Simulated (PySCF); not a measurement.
Run report: CH₆ClNSi, property calculation

CH₆ClNSi, SMILES C[SiH](N)Cl, computed with BP86/def2-TZVP, RKS (PySCF 2.14.0).

The geometry comes from this level: PBE0-D4/def2-TZVP.

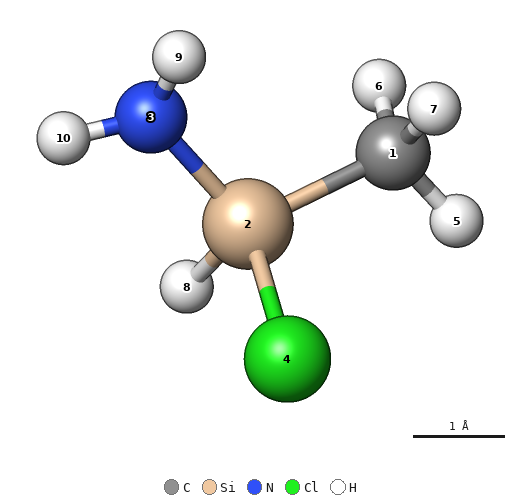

*The input geometry (ball-and-stick view, seen at a tilt; atoms are numbered from 1 in the order of the input).*

### Input file (run.py)
```python
import numpy
from pyscf import gto, scf, dft, lo

molecule = gto.Mole()
molecule.atom = '''
C   -0.924300   0.960300  -0.429600
Si  -0.055600  -0.637600  -0.073400
N    1.200800  -0.379200   1.050800
Cl   0.594900  -1.392500  -1.900800
H   -1.720000   0.809500  -1.161600
H   -1.359500   1.369700   0.485000
H   -0.226900   1.694300  -0.841400
H   -0.936500  -1.689500   0.482600
H    1.847500   0.382600   0.917600
H    1.662700  -1.168700   1.473800
'''
molecule.basis = 'def2-tzvp'
molecule.spin = 0
molecule.max_memory = 1860
molecule.verbose = 4
molecule.charge = 0
molecule.build()

calc0 = dft.RKS(molecule)
calc0.xc = 'bp86'
calc0.grids.level = 4
calc0.conv_tol = 1e-05
calc0.kernel()

energy = calc0.e_tot
print(f'total energy: {energy:.8f} hartree')
calc0.analyze()
quad = calc0.quad_moment()
occ = calc0.mo_coeff[:, calc0.mo_occ > 0]
iaos = lo.vec_lowdin(lo.iao.iao(molecule, occ), calc0.get_ovlp())
c = iaos.T @ calc0.get_ovlp() @ occ
pop_iao, q_iao = scf.hf.mulliken_pop(lo.iao.reference_mol(molecule), (c * calc0.mo_occ[calc0.mo_occ > 0]) @ c.T, numpy.eye(c.shape[0]), verbose=0)
print('IAO charges', numpy.round(q_iao, 4))
```

Launched with:
```bash
OMP_NUM_THREADS=1 python run.py
```

### The program's output
```
PySCF version 2.14.0

[INPUT] num. atoms = 10
[INPUT] num. electrons = 50
[INPUT] charge = 0
[INPUT] spin (= nelec alpha-beta = 2S) = 0
[INPUT] symmetry False subgroup None
[INPUT] Mole.unit = angstrom
[INPUT] Symbol           X                Y                Z      unit          X                Y                Z       unit  Magmom
[INPUT]  1 C     -0.924300000000   0.960300000000  -0.429600000000 AA   -1.746673856935   1.814703997420  -0.811826343113 Bohr   0.0
[INPUT]  2 Si    -0.055600000000  -0.637600000000  -0.073400000000 AA   -0.105068772526  -1.204889377023  -0.138705897543 Bohr   0.0
[INPUT]  3 N      1.200800000000  -0.379200000000   1.050800000000 AA    2.269183130378  -0.716584146435   1.985724211693 Bohr   0.0
[INPUT]  4 Cl     0.594900000000  -1.392500000000  -1.900800000000 AA    1.124198071504  -2.631443628457  -3.591991417573 Bohr   0.0
[INPUT]  5 H     -1.720000000000   0.809500000000  -1.161600000000 AA   -3.250328934252   1.529733297835  -2.195105866295 Bohr   0.0
[INPUT]  6 H     -1.359500000000   1.369700000000   0.485000000000 AA   -2.569082666346   2.588357872817   0.916517170414 Bohr   0.0
[INPUT]  7 H     -0.226900000000   1.694300000000  -0.841400000000 AA   -0.428778857664   3.201762972851  -1.590015561209 Bohr   0.0
[INPUT]  8 H     -0.936500000000  -1.689500000000   0.482600000000 AA   -1.769728515655  -3.192692287453   0.911981827715 Bohr   0.0
[INPUT]  9 H      1.847500000000   0.382600000000   0.917600000000 AA    3.491269015134   0.723009215259   1.734012691901 Bohr   0.0
[INPUT] 10 H      1.662700000000  -1.168700000000   1.473800000000 AA    3.142047627314  -2.208522921779   2.785078362384 Bohr   0.0

nuclear repulsion = 222.145996827606
number of shells = 72
number of NR pGTOs = 266
number of NR cGTOs = 172
basis = def2-tzvp
ecp = {}

******** <class 'pyscf.dft.rks.RKS'> ********
method = RKS
initial guess = minao
damping factor = 0
level_shift factor = 0
DIIS = <class 'pyscf.scf.diis.CDIIS'>
diis_start_cycle = 1
diis_space = 8
diis_damp = 0
SCF conv_tol = 1e-05
SCF conv_tol_grad = None
SCF max_cycles = 50
direct_scf = True
direct_scf_tol = 1e-13
XC library pyscf.dft.libxc version 7.0.0
    S. Lehtola, C. Steigemann, M. J.T. Oliveira, and M. A.L. Marques.,  SoftwareX 7, 1–5 (2018)
XC functionals = bp86
    A. D. Becke.,  Phys. Rev. A 38, 3098 (1988)
    J. P. Perdew.,  Phys. Rev. B 33, 8822 (1986)
radial grids:
    Treutler-Ahlrichs [JCP 102, 346 (1995); DOI:10.1063/1.469408] (M4) radial grids

becke partition: Becke, JCP 88, 2547 (1988); DOI:10.1063/1.454033
pruning grids: <function nwchem_prune>
grids dens level: 4
symmetrized grids: False
atomic radii adjust function: <function treutler_atomic_radii_adjust>
small_rho_cutoff = 0
Set gradient conv threshold to 0.00316228
Initial guess from minao.
tot grids = 208344
init E= -846.473178127221
  HOMO = -0.323206092472613  LUMO = -0.0321311941202521  gap/eV = 7.92055
cycle= 1 E= -846.287196229751  delta_E= 0.186  |g|= 0.687  |ddm|= 2.31
  HOMO = -0.132532719538645  LUMO = 0.0305807061016944  gap/eV = 4.43854
cycle= 2 E= -846.099094819134  delta_E= 0.188  |g|= 1.13  |ddm|= 1.35
  HOMO = -0.247422929656763  LUMO = -0.00450251928437268  gap/eV = 6.61020
cycle= 3 E= -846.387938371369  delta_E= -0.289  |g|= 0.153  |ddm|= 0.91
  HOMO = -0.236779418396756  LUMO = 0.000645587576470113  gap/eV = 6.46066
cycle= 4 E= -846.393341832123  delta_E= -0.0054  |g|= 0.0506  |ddm|= 0.163
  HOMO = -0.239374021389136  LUMO = -0.000161363546231701  gap/eV = 6.50931
cycle= 5 E= -846.393835770893  delta_E= -0.000494  |g|= 0.0126  |ddm|= 0.039
  HOMO = -0.238565590036889  LUMO = 9.91251659534502e-05  gap/eV = 6.49440
cycle= 6 E= -846.39387713551  delta_E= -4.14e-05  |g|= 0.00357  |ddm|= 0.0136
  HOMO = -0.238922533415351  LUMO = -7.09428698810471e-05  gap/eV = 6.49948
cycle= 7 E= -846.393879759579  delta_E= -2.62e-06  |g|= 0.000719  |ddm|= 0.00324
  HOMO = -0.238947719376318  LUMO = -0.000106490497580061  gap/eV = 6.49920
Extra cycle  E= -846.393879549243  delta_E= 2.1e-07  |g|= 0.00113  |ddm|= 0.00182
converged SCF energy = -846.393879549243
total energy: -846.39387955 hartree
**** SCF Summaries ****
Total Energy =                        -846.393879549243479
Nuclear Repulsion Energy =             222.145996827605956
One-electron Energy =                -1609.003847136058084
Two-electron Energy =                  540.463970759208792
Two-electron Coulomb Energy =          604.395424215743560
DFT Exchange-Correlation Energy =      -63.931453456534804
HOMO-LUMO gap [eV] =                     6.499200876510501
**** MO energy ****
MO #1   energy= -100.690378842763  occ= 2
MO #2   energy= -65.471640136886   occ= 2
MO #3   energy= -13.9891772053606  occ= 2
MO #4   energy= -9.88792065510527  occ= 2
MO #5   energy= -9.15720295199145  occ= 2
MO #6   energy= -6.97651154398185  occ= 2
MO #7   energy= -6.97143490302223  occ= 2
MO #8   energy= -6.97127533589913  occ= 2
MO #9   energy= -5.07575419696555  occ= 2
MO #10  energy= -3.48787445411976  occ= 2
MO #11  energy= -3.48514980350982  occ= 2
MO #12  energy= -3.48407850286928  occ= 2
MO #13  energy= -0.789643623731351 occ= 2
MO #14  energy= -0.735801516335677 occ= 2
MO #15  energy= -0.642851966679942 occ= 2
MO #16  energy= -0.477047574533006 occ= 2
MO #17  energy= -0.457224326614948 occ= 2
MO #18  energy= -0.388115831468562 occ= 2
MO #19  energy= -0.378994102553921 occ= 2
MO #20  energy= -0.355020162932837 occ= 2
MO #21  energy= -0.327950482636082 occ= 2
MO #22  energy= -0.314868610481525 occ= 2
MO #23  energy= -0.279634236340219 occ= 2
MO #24  energy= -0.264558846661483 occ= 2
MO #25  energy= -0.238947719376318 occ= 2
MO #26  energy= -0.000106490497580061 occ= 0
MO #27  energy= 0.0193562122607075 occ= 0
MO #28  energy= 0.022575224951295  occ= 0
MO #29  energy= 0.0489856113049518 occ= 0
MO #30  energy= 0.064159608657951  occ= 0
MO #31  energy= 0.072299030001357  occ= 0
MO #32  energy= 0.0816992520218971 occ= 0
MO #33  energy= 0.0860658877578311 occ= 0
MO #34  energy= 0.098118918381395  occ= 0
MO #35  energy= 0.151809096178324  occ= 0
MO #36  energy= 0.161911526872078  occ= 0
MO #37  energy= 0.176300814771405  occ= 0
MO #38  energy= 0.186864075098026  occ= 0
MO #39  energy= 0.192303377079705  occ= 0
MO #40  energy= 0.217346495912427  occ= 0
MO #41  energy= 0.232580855357593  occ= 0
MO #42  energy= 0.239512619506342  occ= 0
MO #43  energy= 0.267619014137142  occ= 0
MO #44  energy= 0.289804105433271  occ= 0
MO #45  energy= 0.29942654776512   occ= 0
MO #46  energy= 0.314152092212403  occ= 0
MO #47  energy= 0.341890643397804  occ= 0
MO #48  energy= 0.367509427258775  occ= 0
MO #49  energy= 0.383921929926784  occ= 0
MO #50  energy= 0.400102794021185  occ= 0
MO #51  energy= 0.405699274219621  occ= 0
MO #52  energy= 0.412618320683613  occ= 0
MO #53  energy= 0.420236048004849  occ= 0
MO #54  energy= 0.434089112440134  occ= 0
MO #55  energy= 0.447481193401446  occ= 0
MO #56  energy= 0.457698183107386  occ= 0
MO #57  energy= 0.476744319325983  occ= 0
MO #58  energy= 0.49655521717154   occ= 0
MO #59  energy= 0.551535696038819  occ= 0
MO #60  energy= 0.558536737412996  occ= 0
MO #61  energy= 0.566373622641079  occ= 0
MO #62  energy= 0.584349299365008  occ= 0
MO #63  energy= 0.603395315039471  occ= 0
MO #64  energy= 0.60768613512379   occ= 0
MO #65  energy= 0.631054965650086  occ= 0
MO #66  energy= 0.716597177956221  occ= 0
MO #67  energy= 0.781842098949149  occ= 0
MO #68  energy= 0.822708786618069  occ= 0
MO #69  energy= 0.875385343532109  occ= 0
MO #70  energy= 0.91379399601335   occ= 0
MO #71  energy= 0.922580710908109  occ= 0
MO #72  energy= 0.952445041159161  occ= 0
MO #73  energy= 0.960416650060268  occ= 0
MO #74  energy= 0.986436764193871  occ= 0
MO #75  energy= 1.00615396019126   occ= 0
MO #76  energy= 1.03111899564884   occ= 0
MO #77  energy= 1.08155189750679   occ= 0
MO #78  energy= 1.10394376491333   occ= 0
MO #79  energy= 1.12788886562761   occ= 0
MO #80  energy= 1.20021751796955   occ= 0
MO #81  energy= 1.2164738409698    occ= 0
MO #82  energy= 1.24116320989567   occ= 0
MO #83  energy= 1.27012977320056   occ= 0
MO #84  energy= 1.2984776900694    occ= 0
MO #85  energy= 1.3389543457781    occ= 0
MO #86  energy= 1.38891034655802   occ= 0
MO #87  energy= 1.41778320317566   occ= 0
MO #88  energy= 1.43700434483797   occ= 0
MO #89  energy= 1.4485081436483    occ= 0
MO #90  energy= 1.46235004063643   occ= 0
MO #91  energy= 1.49326133200916   occ= 0
MO #92  energy= 1.50729012105822   occ= 0
MO #93  energy= 1.54461813736977   occ= 0
MO #94  energy= 1.55860460886336   occ= 0
MO #95  energy= 1.60494234836726   occ= 0
MO #96  energy= 1.62598745798961   occ= 0
MO #97  energy= 1.69542295565595   occ= 0
MO #98  energy= 1.71098846721405   occ= 0
MO #99  energy= 1.75185273397889   occ= 0
MO #100 energy= 1.78165708487437   occ= 0
MO #101 energy= 1.80305015155516   occ= 0
MO #102 energy= 1.81630989573617   occ= 0
MO #103 energy= 1.83216530942182   occ= 0
MO #104 energy= 1.86227230537981   occ= 0
MO #105 energy= 1.8674755972088    occ= 0
MO #106 energy= 1.88633580250785   occ= 0
MO #107 energy= 1.94660108015422   occ= 0
MO #108 energy= 1.959601477626     occ= 0
MO #109 energy= 1.97379445781957   occ= 0
MO #110 energy= 2.01195607352769   occ= 0
MO #111 energy= 2.0218178293916    occ= 0
MO #112 energy= 2.04521088987344   occ= 0
MO #113 energy= 2.08938475540394   occ= 0
MO #114 energy= 2.09925889978165   occ= 0
MO #115 energy= 2.16654944686147   occ= 0
MO #116 energy= 2.1756584678851    occ= 0
MO #117 energy= 2.18848664361459   occ= 0
MO #118 energy= 2.22184827384476   occ= 0
MO #119 energy= 2.2417705223385    occ= 0
MO #120 energy= 2.25752674314029   occ= 0
MO #121 energy= 2.26341038549196   occ= 0
MO #122 energy= 2.29074409374979   occ= 0
MO #123 energy= 2.32712561366668   occ= 0
MO #124 energy= 2.34413459437816   occ= 0
MO #125 energy= 2.37343173234307   occ= 0
MO #126 energy= 2.42914386478261   occ= 0
MO #127 energy= 2.46254553817393   occ= 0
MO #128 energy= 2.49155311292744   occ= 0
MO #129 energy= 2.50765554175091   occ= 0
MO #130 energy= 2.52369310291697   occ= 0
MO #131 energy= 2.55194633295742   occ= 0
MO #132 energy= 2.6148234949806    occ= 0
MO #133 energy= 2.68679789024634   occ= 0
MO #134 energy= 2.76358242003847   occ= 0
MO #135 energy= 2.80083117325836   occ= 0
MO #136 energy= 2.84764165085008   occ= 0
MO #137 energy= 3.01206238876923   occ= 0
MO #138 energy= 3.0450248710317    occ= 0
MO #139 energy= 3.09118026314633   occ= 0
MO #140 energy= 3.14237706406293   occ= 0
MO #141 energy= 3.20387762507277   occ= 0
MO #142 energy= 3.2470273286414    occ= 0
MO #143 energy= 3.28177442872209   occ= 0
MO #144 energy= 3.32932738832069   occ= 0
MO #145 energy= 3.47326581054592   occ= 0
MO #146 energy= 3.49084380760113   occ= 0
MO #147 energy= 3.50533971534481   occ= 0
MO #148 energy= 4.03254057876271   occ= 0
MO #149 energy= 4.0368501536025    occ= 0
MO #150 energy= 4.13749763245652   occ= 0
MO #151 energy= 4.14930817534076   occ= 0
MO #152 energy= 4.18754506393105   occ= 0
MO #153 energy= 4.22885654004526   occ= 0
MO #154 energy= 4.28361240900442   occ= 0
MO #155 energy= 4.34138401301941   occ= 0
MO #156 energy= 4.59229755048042   occ= 0
MO #157 energy= 4.63188756476415   occ= 0
MO #158 energy= 4.74599067730516   occ= 0
MO #159 energy= 4.91057689845015   occ= 0
MO #160 energy= 4.93380250829611   occ= 0
MO #161 energy= 5.20292485701504   occ= 0
MO #162 energy= 5.56593128647136   occ= 0
MO #163 energy= 6.09221778037692   occ= 0
MO #164 energy= 6.28452199116049   occ= 0
MO #165 energy= 6.51585422014169   occ= 0
MO #166 energy= 10.5724982725702   occ= 0
MO #167 energy= 10.5794205348782   occ= 0
MO #168 energy= 10.7548801498474   occ= 0
MO #169 energy= 11.5453744001806   occ= 0
MO #170 energy= 21.9302536825482   occ= 0
MO #171 energy= 24.7503031129707   occ= 0
MO #172 energy= 31.3681788703883   occ= 0
 ** Mulliken pop on meta-lowdin orthogonal AOs  **
 ** Mulliken pop  **
pop of  0 C 1s            1.99986
pop of  0 C 2s            1.08196
pop of  0 C 3s            0.00170
pop of  0 C 4s            0.00266
pop of  0 C 5s            0.00021
pop of  0 C 2px           1.16311
pop of  0 C 2py           1.20657
pop of  0 C 2pz           1.14700
pop of  0 C 3px           0.00196
pop of  0 C 3py           0.00198
pop of  0 C 3pz           0.00200
pop of  0 C 4px           0.00030
pop of  0 C 4py           0.00035
pop of  0 C 4pz           0.00040
pop of  0 C 3dxy          0.00090
pop of  0 C 3dyz          0.00067
pop of  0 C 3dz^2         0.00111
pop of  0 C 3dxz          0.00099
pop of  0 C 3dx2-y2       0.00048
pop of  0 C 4dxy          0.00030
pop of  0 C 4dyz          0.00043
pop of  0 C 4dz^2         0.00012
pop of  0 C 4dxz          0.00035
pop of  0 C 4dx2-y2       0.00034
pop of  0 C 4f-3          0.00008
pop of  0 C 4f-2          0.00077
pop of  0 C 4f-1          0.00017
pop of  0 C 4f+0          0.00017
pop of  0 C 4f+1          0.00062
pop of  0 C 4f+2          0.00022
pop of  0 C 4f+3          0.00050
pop of  1 Si 1s           1.99998
pop of  1 Si 2s           1.99957
pop of  1 Si 3s           0.98216
pop of  1 Si 4s           0.00529
pop of  1 Si 5s           0.00036
pop of  1 Si 2px          1.99979
pop of  1 Si 2py          1.99980
pop of  1 Si 2pz          1.99978
pop of  1 Si 3px          0.66764
pop of  1 Si 3py          0.75486
pop of  1 Si 3pz          0.60678
pop of  1 Si 4px          0.00838
pop of  1 Si 4py          0.00923
pop of  1 Si 4pz          0.01333
pop of  1 Si 5px          0.00118
pop of  1 Si 5py          0.00096
pop of  1 Si 5pz          0.00098
pop of  1 Si 6px          0.00019
pop of  1 Si 6py          0.00015
pop of  1 Si 6pz          0.00012
pop of  1 Si 3dxy         0.00773
pop of  1 Si 3dyz         0.00829
pop of  1 Si 3dz^2        0.01537
pop of  1 Si 3dxz         0.01002
pop of  1 Si 3dx2-y2      0.00885
pop of  1 Si 4dxy         0.00263
pop of  1 Si 4dyz         0.00255
pop of  1 Si 4dz^2        0.00227
pop of  1 Si 4dxz         0.00246
pop of  1 Si 4dx2-y2      0.00104
pop of  1 Si 4f-3         0.00014
pop of  1 Si 4f-2         0.00096
pop of  1 Si 4f-1         0.00062
pop of  1 Si 4f+0         0.00072
pop of  1 Si 4f+1         0.00097
pop of  1 Si 4f+2         0.00039
pop of  1 Si 4f+3         0.00048
pop of  2 N 1s            1.99990
pop of  2 N 2s            1.33267
pop of  2 N 3s            0.00207
pop of  2 N 4s            0.00201
pop of  2 N 5s            0.00014
pop of  2 N 2px           1.43853
pop of  2 N 2py           1.30054
pop of  2 N 2pz           1.60078
pop of  2 N 3px           0.00620
pop of  2 N 3py           0.00410
pop of  2 N 3pz           0.01690
pop of  2 N 4px           0.00079
pop of  2 N 4py           0.00061
pop of  2 N 4pz           0.00112
pop of  2 N 3dxy          0.00144
pop of  2 N 3dyz          0.00101
pop of  2 N 3dz^2         0.00132
pop of  2 N 3dxz          0.00260
pop of  2 N 3dx2-y2       0.00032
pop of  2 N 4dxy          0.00019
pop of  2 N 4dyz          0.00019
pop of  2 N 4dz^2         0.00015
pop of  2 N 4dxz          0.00034
pop of  2 N 4dx2-y2       0.00005
pop of  2 N 4f-3          0.00009
pop of  2 N 4f-2          0.00050
pop of  2 N 4f-1          0.00013
pop of  2 N 4f+0          0.00022
pop of  2 N 4f+1          0.00047
pop of  2 N 4f+2          0.00034
pop of  2 N 4f+3          0.00049
pop of  3 Cl 1s           1.99999
pop of  3 Cl 2s           1.99963
pop of  3 Cl 3s           1.87112
pop of  3 Cl 4s           0.00199
pop of  3 Cl 5s           0.00023
pop of  3 Cl 2px          1.99989
pop of  3 Cl 2py          1.99989
pop of  3 Cl 2pz          1.99987
pop of  3 Cl 3px          1.88952
pop of  3 Cl 3py          1.88959
pop of  3 Cl 3pz          1.66080
pop of  3 Cl 4px          0.00146
pop of  3 Cl 4py          0.00173
pop of  3 Cl 4pz          0.00162
pop of  3 Cl 5px          0.00016
pop of  3 Cl 5py          0.00021
pop of  3 Cl 5pz          0.00070
pop of  3 Cl 6px          0.00013
pop of  3 Cl 6py          0.00016
pop of  3 Cl 6pz          0.00011
pop of  3 Cl 3dxy         0.00124
pop of  3 Cl 3dyz         0.00481
pop of  3 Cl 3dz^2        0.00626
pop of  3 Cl 3dxz         0.00465
pop of  3 Cl 3dx2-y2      0.00081
pop of  3 Cl 4dxy         0.00010
pop of  3 Cl 4dyz         0.00031
pop of  3 Cl 4dz^2        0.00037
pop of  3 Cl 4dxz         0.00039
pop of  3 Cl 4dx2-y2      0.00011
pop of  3 Cl 4f-3         0.00002
pop of  3 Cl 4f-2         0.00024
pop of  3 Cl 4f-1         0.00045
pop of  3 Cl 4f+0         0.00033
pop of  3 Cl 4f+1         0.00041
pop of  3 Cl 4f+2         0.00013
pop of  3 Cl 4f+3         0.00002
pop of  4 H 1s            0.85000
pop of  4 H 2s            0.00411
pop of  4 H 3s            0.00250
pop of  4 H 2px           0.00028
pop of  4 H 2py           0.00010
pop of  4 H 2pz           0.00023
pop of  5 H 1s            0.85332
pop of  5 H 2s            0.00384
pop of  5 H 3s            0.00243
pop of  5 H 2px           0.00012
pop of  5 H 2py           0.00016
pop of  5 H 2pz           0.00036
pop of  6 H 1s            0.85706
pop of  6 H 2s            0.00414
pop of  6 H 3s            0.00245
pop of  6 H 2px           0.00020
pop of  6 H 2py           0.00031
pop of  6 H 2pz           0.00011
pop of  7 H 1s            1.10226
pop of  7 H 2s            0.00362
pop of  7 H 3s            0.00095
pop of  7 H 2px           0.00134
pop of  7 H 2py           0.00223
pop of  7 H 2pz           0.00063
pop of  8 H 1s            0.74918
pop of  8 H 2s            0.00540
pop of  8 H 3s            0.00408
pop of  8 H 2px           0.00059
pop of  8 H 2py           0.00052
pop of  8 H 2pz           0.00113
pop of  9 H 1s            0.74446
pop of  9 H 2s            0.00559
pop of  9 H 3s            0.00411
pop of  9 H 2px           0.00050
pop of  9 H 2py           0.00051
pop of  9 H 2pz           0.00120
 ** Mulliken atomic charges  **
charge of    0C =     -0.61827
charge of    1Si =      0.88399
charge of    2N =     -0.71623
charge of    3Cl =     -0.33946
charge of    4H =      0.14278
charge of    5H =      0.13977
charge of    6H =      0.13573
charge of    7H =     -0.11103
charge of    8H =      0.23910
charge of    9H =      0.24363
Dipole moment(X, Y, Z, Debye):  0.55182,  1.19894,  1.48632
Traceless quadrupole moment (Debye*A):

IAO charges [-0.7562  1.0455 -0.8441 -0.3611  0.1722  0.1687  0.1647 -0.1402  0.2728
  0.2777]
```

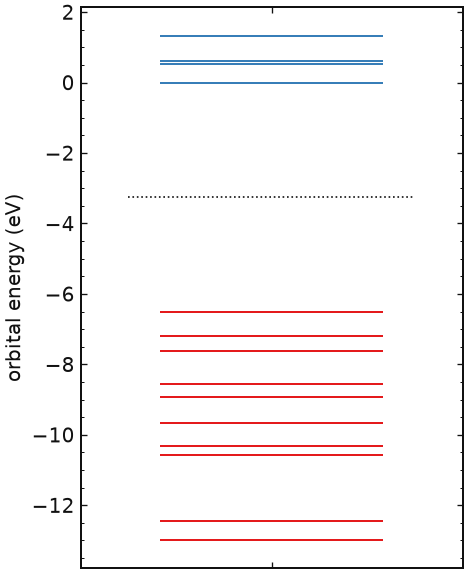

*Orbital energies near the frontier; the dotted line parts filled from empty levels, and levels within 0.02 eV of each other stand side by side.*

Highest filled −6.50 eV, lowest empty 0.00 eV, 6.50 eV apart.

### Key numbers

| quantity | value |
| --- | --- |
| outcome | converged |
| total energy | −846.393880 hartree |
| basis functions | 172 |
| HOMO | −6.50 eV |
| LUMO | 0.00 eV |
| dipole moment | 1.99 D |
| hardware | 1 thread of Arm Neoverse V2, 24 GiB of memory available, shared host |
| wall time | 28 s |
| peak memory | 1.4 GiB |
